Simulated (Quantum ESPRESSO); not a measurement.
**Strain and the band edges of NaHO**

Wanted: volume and shear deformation potentials of NaHO, with elastic constants from the same runs. The cell was relaxed beforehand at this level; its volume lies 5.7 % under that of the starting entry.

Main program and level: Quantum ESPRESSO 7.5; DFT PBEsol, scalar-relativistic, plane waves, GBRV ultrasoft pseudopotentials.

## Step 1: Starting point

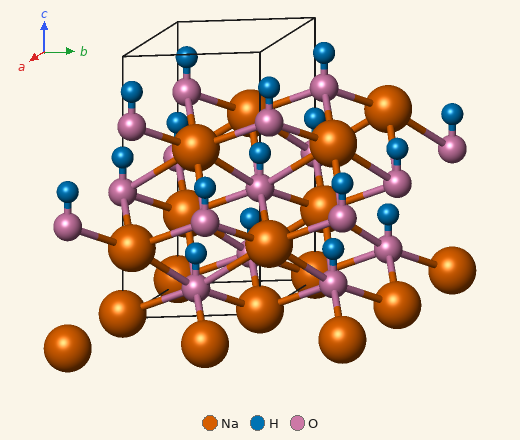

The starting structure, seen slightly off an axis (sodium orange, hydrogen blue, oxygen pink). 2×2×1 cells are drawn. This picture shows the conventional cell, with its axes. Bonds to atoms that aren't drawn are left out. Some periodic images of atoms are drawn too.

Coordinates:

```cif
data_structure
_symmetry_space_group_name_H-M 'P 1'
_symmetry_Int_Tables_number 1
_cell_length_a 3.2830
_cell_length_b 3.2830
_cell_length_c 3.2830
_cell_angle_alpha 69.810
_cell_angle_beta 69.810
_cell_angle_gamma 69.810
_cell_volume 30.13
loop_
_atom_site_label
_atom_site_type_symbol
_atom_site_fract_x
_atom_site_fract_y
_atom_site_fract_z
_atom_site_occupancy
Na1 Na 0.01709 0.01709 0.01709 1
H2 H 0.61455 0.61455 0.61455 1
O3 O 0.48157 0.48157 0.48157 1
```

## Step 2: Ground state

The self-consistent density of the unstrained cell, on which its band runs build.

Contents of scf.in:

```
&CONTROL
  calculation = 'scf'
  prefix      = 'x'
  outdir      = './tmp'
  pseudo_dir  = './pseudo'
  tprnfor     = .true.
  tstress     = .true.
/
&SYSTEM
  ibrav       = 0
  nat         = 3
  ntyp        = 3
  ecutwfc     = 45.0
  ecutrho     = 270.0
  occupations = 'fixed'
  nbnd        = 10
/
&ELECTRONS
  conv_thr         = 1.0d-12
  mixing_beta      = 0.7
  electron_maxstep = 100
/
ATOMIC_SPECIES
 Na     22.9898  Na.upf
 H       1.0080  H.upf
 O      15.9990  O.upf
CELL_PARAMETERS angstrom
     1.878585722    1.084601972    2.464247076
    -1.878585722    1.084601972    2.464247076
     0.000000000   -2.169203944    2.464247076
ATOMIC_POSITIONS crystal
 Na     0.017085973   0.017085973   0.017085973
 H      0.614552942   0.614552942   0.614552942
 O      0.481566085   0.481566085   0.481566085
K_POINTS automatic
 9 9 9 0 0 0
```

On the command line:

```
OMP_NUM_THREADS=1 mpirun -n 4 pw.x -nk 4 -in scf.in > scf.out
```

Log:

```text
Program PWSCF v.7.5

     This program is part of the open-source Quantum ESPRESSO suite
     for quantum simulation of materials; please cite
         "P. Giannozzi et al., J. Phys.:Condens. Matter 21 395502 (2009);
         "P. Giannozzi et al., J. Phys.:Condens. Matter 29 465901 (2017);
         "P. Giannozzi et al., J. Chem. Phys. 152 154105 (2020);
     in publications or presentations arising from this work. More details at

     Message from routine setup:
[...]
SCF correction compared to forces is large: reduce conv_thr to get better values

     Computing stress (Cartesian axis) and pressure

          total   stress  (Ry/bohr**3)                   (kbar)     P=        0.38
   0.00000253   0.00000000  -0.00000000            0.37        0.00       -0.00
  -0.00000000   0.00000253  -0.00000000           -0.00        0.37       -0.00
   0.00000000   0.00000000   0.00000267            0.00        0.00        0.39

     Writing all to output data dir ./tmp/x.save/ :
     XML data file, charge density, pseudopotentials, collected wavefunctions

   JOB DONE.
[key lines of the parts left out:]
!    total energy              =    -128.67860471 Ry
convergence has been achieved in  11 iterations
```

Wall time 4.6 s (4 MPI ranks of Arm Neoverse V2, shared host); peak memory 0.09 GiB; 18 s of CPU time.

Numbers from this step:

```yaml
free_energy: -1750.7616 eV
energy_per_atom: -583.5872 eV
volume_per_atom: 10.04 Å³
pressure: 0.03767 GPa
gap_on_the_ground_state_mesh: 3.357 eV
```

At this level the gap is 3.36 eV on the k-mesh of the self-consistent run, which can miss the band edges.

## Step 3: Curvature at the band edges

Central differences along 13 directions give the curvature at each extremum. Two step lengths are used, which the caption names.

Contents of bands.in:

```
&CONTROL
  verbosity = 'high'
  calculation = 'bands'
  prefix      = 'x'
  outdir      = './tmp'
  pseudo_dir  = './pseudo'
/
&SYSTEM
  nbnd = 17
  ibrav       = 0
  nat         = 3
  ntyp        = 3
  ecutwfc     = 45.0
  ecutrho     = 270.0
  occupations = 'fixed'
/
&ELECTRONS
  diago_full_acc = .true.
  diago_thr_init = 1.0d-9
  conv_thr         = 1.0d-12
  mixing_beta      = 0.7
  electron_maxstep = 100
/
ATOMIC_SPECIES
 Na     22.9898  Na.upf
 H       1.0080  H.upf
 O      15.9990  O.upf
CELL_PARAMETERS angstrom
     1.878585722    1.084601972    2.464247076
    -1.878585722    1.084601972    2.464247076
     0.000000000   -2.169203944    2.464247076
ATOMIC_POSITIONS crystal
 Na     0.017085973   0.017085973   0.017085973
 H      0.614552942   0.614552942   0.614552942
 O      0.481566085   0.481566085   0.481566085
K_POINTS crystal
 106
   0.000000000  0.000000000  0.000000000 1
   0.002391890 -0.002391890  0.000000000 1
   0.001380958  0.001380958 -0.002761916 1
   0.003137577  0.003137577  0.003137577 1
   0.002667806 -0.000714837 -0.001952970 1
   0.000714837 -0.002667806  0.001952970 1
   0.003909923  0.000527280  0.002218602 1
  -0.000527280 -0.003909923 -0.002218602 1
      [... 98 more points cut here ...]
```

On the command line:

```
OMP_NUM_THREADS=1 mpirun -n 4 pw.x -nk 4 -in bands.in > bands.out
```

Log:

```text
[banner, memory and clock lines left out]
Program PWSCF v.7.5

     Atomic positions and unit cell read from directory:
     ./tmp/x.save/

     Message from routine setup:
     using ibrav=0 with symmetry is DISCOURAGED, use correct ibrav instead

     G-vector sticks info

     bravais-lattice index     =            0
     lattice parameter (alat)  =       6.2039  a.u.
     unit-cell volume          =     203.2982 (a.u.)^3
     number of atoms/cell      =            3
     number of atomic types    =            3
     number of electrons       =        16.00
[...]
k = 0.0042-0.0000 0.0000 (  1047 PWs)   bands (ev):

   -46.9025 -18.9725 -18.9725 -18.9560 -15.1820  -1.3261   1.9086   1.9090
[...]
23.0178

          k = 0.0000 0.0042-0.0000 (  1047 PWs)   bands (ev):

[...]
23.0178

          k =-0.0000-0.0000 0.0042 (  1047 PWs)   bands (ev):

[...]
23.0185

     [... levels at further points cut ...]
          k = 0.0091-0.0091-0.0091 (  1049 PWs)   bands (ev):

   -46.9025 -18.9728 -18.9725 -18.9561 -15.1812  -1.3280   1.9042   1.9088
     5.2741  15.0329  15.0685  15.4932  19.5388  20.5727  20.6011  23.0179
    23.0325

     XML data file, pseudopotentials, collected wavefunctions
```

The job ended after 3.5 s (4 MPI ranks; peak memory 0.09 GiB).

This step gave:

* gap: 3.357 eV
* least direct gap at the extrema: 3.357 eV

Principal masses from central differences at 0.008 and 0.03 1/Å; none where several bands meet, where no mass tensor could be fitted or where the gap at the point is too small for a parabola; 0.04 and 0.08 1/Å away from Γ, extrapolated to zero step, since the plane-wave count jumps with k. Band extrema:

```
      band  point  k1  k2  k3  valleys in the zone  degeneracy  E - E_VBM (eV)  direct gap there (eV)  m1 (m_e)  m2 (m_e)  m3 (m_e)  DOS mass of one valley (m_e)  conductivity mass (m_e)  non-parabolicity (1/eV)
conduction      Γ   0   0   0                    1           1           3.357                  3.357     0.407     0.407     0.476                         0.429                    0.428                        -
   valence      Γ   0   0   0                    1           2               0                  3.357         -         -         -                             -                        -                        -
```

The refined gap is 3.357 eV, within a few meV of the value on the ground-state mesh.

## Step 4: Ground state of the strained cell: uniform, +1 %

Uniform scaling of the cell gives the volume potentials and the stiffness against it.

The cell differs from the one that the last finished run ended in (a 3.283 → 3.316 Å, b 3.283 → 3.316 Å, c 3.283 → 3.316 Å).

Contents of relax.in:

```
&CONTROL
  calculation   = 'relax'
  prefix        = 'x'
  outdir        = './tmp'
  pseudo_dir    = './pseudo'
  tprnfor       = .true.
  tstress       = .true.
  forc_conv_thr = 1.5d-04
  etot_conv_thr = 1.0d-06
  nstep         = 40
/
&SYSTEM
  ibrav       = 0
  nat         = 3
  ntyp        = 3
  ecutwfc     = 45.0
  ecutrho     = 270.0
  occupations = 'fixed'
  nbnd        = 10
/
&ELECTRONS
  conv_thr         = 1.0d-10
  mixing_beta      = 0.7
  electron_maxstep = 100
/
&IONS
/
ATOMIC_SPECIES
 Na     22.9898  Na.upf
 H       1.0080  H.upf
 O      15.9990  O.upf
CELL_PARAMETERS angstrom
     1.897371579    1.095447992    2.488889547
    -1.897371579    1.095447992    2.488889547
     0.000000000   -2.190895984    2.488889547
ATOMIC_POSITIONS crystal
 Na     0.017085973   0.017085973   0.017085973
 H      0.614552942   0.614552942   0.614552942
 O      0.481566085   0.481566085   0.481566085
K_POINTS automatic
 6 6 6 0 0 0
```

On the command line:

```
OMP_NUM_THREADS=1 mpirun -n 4 pw.x -nk 4 -in relax.in > relax.out
```

Log:

```text
[banner, memory and clock lines left out]
Program PWSCF v.7.5

     Message from routine setup:
     using ibrav=0 with symmetry is DISCOURAGED, use correct ibrav instead

     G-vector sticks info

     bravais-lattice index     =            0
     lattice parameter (alat)  =       6.2660  a.u.
     unit-cell volume          =     209.4583 (a.u.)^3
     number of atoms/cell      =            3
     number of atomic types    =            3
     number of electrons       =        16.00
[...]
bfgs converged in  14 scf cycles and  13 bfgs steps
     (criteria: energy <  1.0E-06 Ry, force <  1.5E-04 Ry/Bohr)

     End of BFGS Geometry Optimization

     Final energy             =    -128.6784633258 Ry

     File ./tmp/x.bfgs deleted, as requested
Begin final coordinates

ATOMIC_POSITIONS (crystal)
[...]
H                0.6117627905        0.6117627905        0.6117627905
O                0.4800686293        0.4800686293        0.4800686293
End final coordinates

     XML data file, charge density, pseudopotentials, collected wavefunctions
[key lines of the parts left out:]
!    total energy              =    -128.67846333 Ry
convergence has been achieved in   5 iterations
```

It took 17 s on 4 MPI ranks; peak memory 0.12 GiB.

Step by step:

```
step  energy less that of the first step (eV)  largest force (eV/Å)
   1                                   0.0000                0.4504
   2                                  -0.0002                0.4555
   3                                  -0.0021                0.0284
   4                                  -0.0021                0.0280
   5                                  -0.0021                0.0274
   6                                  -0.0022                0.0266
   7                                  -0.0022                0.0253
   8                                  -0.0023                0.0274
   9                                  -0.0024                0.0278
  10                                  -0.0026                0.0258
  11                                  -0.0027                0.0196
  12                                  -0.0028                0.0070
  13                                  -0.0028                0.0041
  14                                  -0.0028                0.0001
```

The atoms that moved most (Å):

```
atom     dx     dy      dz  length
 Na1  0.000  0.000   0.032   0.032
  H2  0.000  0.000  -0.021   0.021
  O3  0.000  0.000  -0.011   0.011
```

The relaxed structure:

```
CELL_PARAMETERS angstrom
1.89737 1.09545 2.48889
-1.89737 1.09545 2.48889
0.00000 -2.19090 2.48889
ATOMIC_POSITIONS crystal
Na 0.02137 0.02137 0.02137
H 0.61176 0.61176 0.61176
O 0.48007 0.48007 0.48007
```

A gap read on the k-mesh alone can miss the band edges.

The relaxation ends 0.9 meV an atom lower, with a largest force of 6.7e-5 eV/Å.

## Step 5: Strained cell: uniform, +1 %

The levels at the band extrema in this cell.

Contents of bands.in:

```
&CONTROL
  verbosity = 'high'
  calculation   = 'bands'
  prefix        = 'x'
  outdir        = './tmp'
  pseudo_dir    = './pseudo'
/
&SYSTEM
  nbnd = 15
  ibrav       = 0
  nat         = 3
  ntyp        = 3
  ecutwfc     = 45.0
  ecutrho     = 270.0
  occupations = 'fixed'
/
&ELECTRONS
  diago_full_acc = .true.
  diago_thr_init = 1.0d-9
  conv_thr         = 1.0d-10
  mixing_beta      = 0.7
  electron_maxstep = 100
/
ATOMIC_SPECIES
 Na     22.9898  Na.upf
 H       1.0080  H.upf
 O      15.9990  O.upf
CELL_PARAMETERS angstrom
     1.897371579    1.095447992    2.488889547
    -1.897371579    1.095447992    2.488889547
     0.000000000   -2.190895984    2.488889547
ATOMIC_POSITIONS crystal
 Na     0.021373580   0.021373580   0.021373580
 H      0.611762790   0.611762790   0.611762790
 O      0.480068629   0.480068629   0.480068629
K_POINTS crystal
 2
   0.000000000  0.000000000  0.000000000 1
   0.000000000  0.000000000  0.000000000 1
```

On the command line:

```
OMP_NUM_THREADS=1 mpirun -n 4 pw.x -nk 4 -in bands.in > bands.out
```

Log:

```text
[banner, memory and clock lines left out]
Program PWSCF v.7.5

     Atomic positions and unit cell read from directory:
     ./tmp/x.save/

     Message from routine setup:
     using ibrav=0 with symmetry is DISCOURAGED, use correct ibrav instead

     Message from routine divide_et_impera:
     suboptimal parallelization: some nodes have no k-points

     G-vector sticks info

     bravais-lattice index     =            0
     lattice parameter (alat)  =       6.2660  a.u.
     unit-cell volume          =     209.4583 (a.u.)^3
     number of atoms/cell      =            3
[...]
Band Structure Calculation
     Davidson diagonalization with overlap

     Computing kpt #:     1  of     1 on this pool

     ethr =  1.00E-09,  avg # of iterations = 21.0

     End of band structure calculation

          k = 0.0000 0.0000 0.0000 (  1085 PWs)   bands (ev):

   -47.1593 -19.2278 -19.2278 -19.2202 -15.3251  -1.5447   1.6987   1.6987
     4.9551  14.7599  14.7599  15.1376  19.0861  20.0181  20.0181

          k = 0.0000 0.0000 0.0000 (  1085 PWs)   bands (ev):

   -47.1593 -19.2278 -19.2278 -19.2202 -15.3251  -1.5447   1.6987   1.6987
     4.9551  14.7599  14.7599  15.1376  19.0861  20.0181  20.0181

     XML data file, pseudopotentials, collected wavefunctions
```

Run time: 0.99 s. Hardware: 4 MPI ranks; peak memory 0.12 GiB.

From the highest filled level of the list; bands 1 to 8 are filled. Levels at the listed points:

```
k1  k2  k3  band 6 (eV)  band 7 (eV)  band 8 (eV)  band 9 (eV)  band 10 (eV)  band 11 (eV)
 0   0   0       -3.243            0            0        3.256         13.06         13.06
 0   0   0       -3.243            0            0        3.256         13.06         13.06
```

## Step 6: Ground state of the strained cell: uniform, -1 %

The same strain reversed: the difference of the two runs gives the linear term.

The cell differs from the one that the last finished run ended in (a 3.316 → 3.250 Å, b 3.316 → 3.250 Å, c 3.316 → 3.250 Å).

relax.in, as its differences from that of step 4:

```diff
@@ -32,5 +32,5 @@
 CELL_PARAMETERS angstrom
-     1.897371579    1.095447992    2.488889547
-    -1.897371579    1.095447992    2.488889547
-     0.000000000   -2.190895984    2.488889547
+     1.859799864    1.073755952    2.439604605
+    -1.859799864    1.073755952    2.439604605
+     0.000000000   -2.147511905    2.439604605
 ATOMIC_POSITIONS crystal
```

On the command line:

```
OMP_NUM_THREADS=1 mpirun -n 4 pw.x -nk 4 -in relax.in > relax.out
```

Log:

```text
[banner, memory and clock lines left out]
Program PWSCF v.7.5

     Message from routine setup:
     using ibrav=0 with symmetry is DISCOURAGED, use correct ibrav instead

     G-vector sticks info

     bravais-lattice index     =            0
     lattice parameter (alat)  =       6.1419  a.u.
     unit-cell volume          =     197.2600 (a.u.)^3
     number of atoms/cell      =            3
     number of atomic types    =            3
     number of electrons       =        16.00
[...]
bfgs converged in  12 scf cycles and  10 bfgs steps
     (criteria: energy <  1.0E-06 Ry, force <  1.5E-04 Ry/Bohr)

     End of BFGS Geometry Optimization

     Final energy             =    -128.6783223996 Ry

     File ./tmp/x.bfgs deleted, as requested
Begin final coordinates

ATOMIC_POSITIONS (crystal)
[...]
H                0.6169966983        0.6169966983        0.6169966983
O                0.4826948637        0.4826948637        0.4826948637
End final coordinates

     XML data file, charge density, pseudopotentials, collected wavefunctions
[key lines of the parts left out:]
!    total energy              =    -128.67832240 Ry
convergence has been achieved in   6 iterations
```

It took 14 s on 4 MPI ranks; peak memory 0.12 GiB.

Step by step:

```
step  energy less that of the first step (eV)  largest force (eV/Å)
   1                                   0.0000                0.4843
   2                                   0.0003                0.4961
   3                                  -0.0022                0.0336
   4                                  -0.0022                0.0327
   5                                  -0.0022                0.0317
   6                                  -0.0023                0.0302
   7                                  -0.0024                0.0280
   8                                  -0.0025                0.0247
   9                                  -0.0026                0.0198
  10                                  -0.0027                0.0123
  11                                  -0.0028                0.0010
  12                                  -0.0028                0.0001
```

The atoms that moved most (Å):

```
atom     dx     dy      dz  length
 Na1  0.000  0.000  -0.026   0.026
  H2  0.000  0.000   0.018   0.018
  O3  0.000  0.000   0.008   0.008
```

Final coordinates:

```
Na H O
1.0
     1.85980    1.07376    2.43960
    -1.85980    1.07376    2.43960
     0.00000   -2.14751    2.43960
Na H O
1 1 1
Cartesian
  0.0000 0.0000 0.0989
  0.0000 0.0000 4.5157
  0.0000 0.0000 3.5328
```

The relaxation ends 0.9 meV an atom lower, with a largest force of 1.1e-4 eV/Å.

## Step 7: Strained cell: uniform, -1 %

bands.in, as its differences from that of step 5:

```diff
@@ -28,9 +28,9 @@
 CELL_PARAMETERS angstrom
-     1.897371579    1.095447992    2.488889547
-    -1.897371579    1.095447992    2.488889547
-     0.000000000   -2.190895984    2.488889547
+     1.859799864    1.073755952    2.439604605
+    -1.859799864    1.073755952    2.439604605
+     0.000000000   -2.147511905    2.439604605
 ATOMIC_POSITIONS crystal
- Na     0.021373580   0.021373580   0.021373580
- H      0.611762790   0.611762790   0.611762790
- O      0.480068629   0.480068629   0.480068629
+ Na     0.013513438   0.013513438   0.013513438
+ H      0.616996698   0.616996698   0.616996698
+ O      0.482694864   0.482694864   0.482694864
 K_POINTS crystal
```

On the command line:

```
OMP_NUM_THREADS=1 mpirun -n 4 pw.x -nk 4 -in bands.in > bands.out
```

Log:

```text
[banner, memory and clock lines left out]
Program PWSCF v.7.5

     Atomic positions and unit cell read from directory:
     ./tmp/x.save/

     Message from routine setup:
     using ibrav=0 with symmetry is DISCOURAGED, use correct ibrav instead

     Message from routine divide_et_impera:
     suboptimal parallelization: some nodes have no k-points

     G-vector sticks info

     bravais-lattice index     =            0
     lattice parameter (alat)  =       6.1419  a.u.
     unit-cell volume          =     197.2600 (a.u.)^3
     number of atoms/cell      =            3
[...]
Band Structure Calculation
     Davidson diagonalization with overlap

     Computing kpt #:     1  of     1 on this pool

     ethr =  1.00E-09,  avg # of iterations = 21.0

     End of band structure calculation

          k = 0.0000 0.0000 0.0000 (  1011 PWs)   bands (ev):

   -46.6334 -18.7045 -18.7045 -18.6800 -15.0318  -1.0955   2.1292   2.1292
     5.5937  15.3874  15.3874  15.8248  19.9966  21.1629  21.1629

          k = 0.0000 0.0000 0.0000 (  1011 PWs)   bands (ev):

   -46.6334 -18.7045 -18.7045 -18.6800 -15.0318  -1.0955   2.1292   2.1292
     5.5937  15.3874  15.3874  15.8248  19.9966  21.1629  21.1629

     XML data file, pseudopotentials, collected wavefunctions
```

Wall time 0.99 s (4 MPI ranks); peak memory 0.12 GiB.

From the highest filled level of the list; bands 1 to 8 are filled. Levels at the listed points:

```
k1  k2  k3  band 6 (eV)  band 7 (eV)  band 8 (eV)  band 9 (eV)  band 10 (eV)  band 11 (eV)
 0   0   0       -3.225            0            0        3.465         13.26         13.26
 0   0   0       -3.225            0            0        3.465         13.26         13.26
```

[end of part 1 of 3]

[Launcher and loader lines and one remark on files are left out of these logs.]

[Logs are printed without paths, hosts, clocks, repeated set-up lines and the standing remarks that a program may print on its own settings, such as how far it seeks lower states.]

[Hosts, paths, dates, database ids (printed as entryN), source tags and the programs' standing remarks are cut or masked in the printed files.]
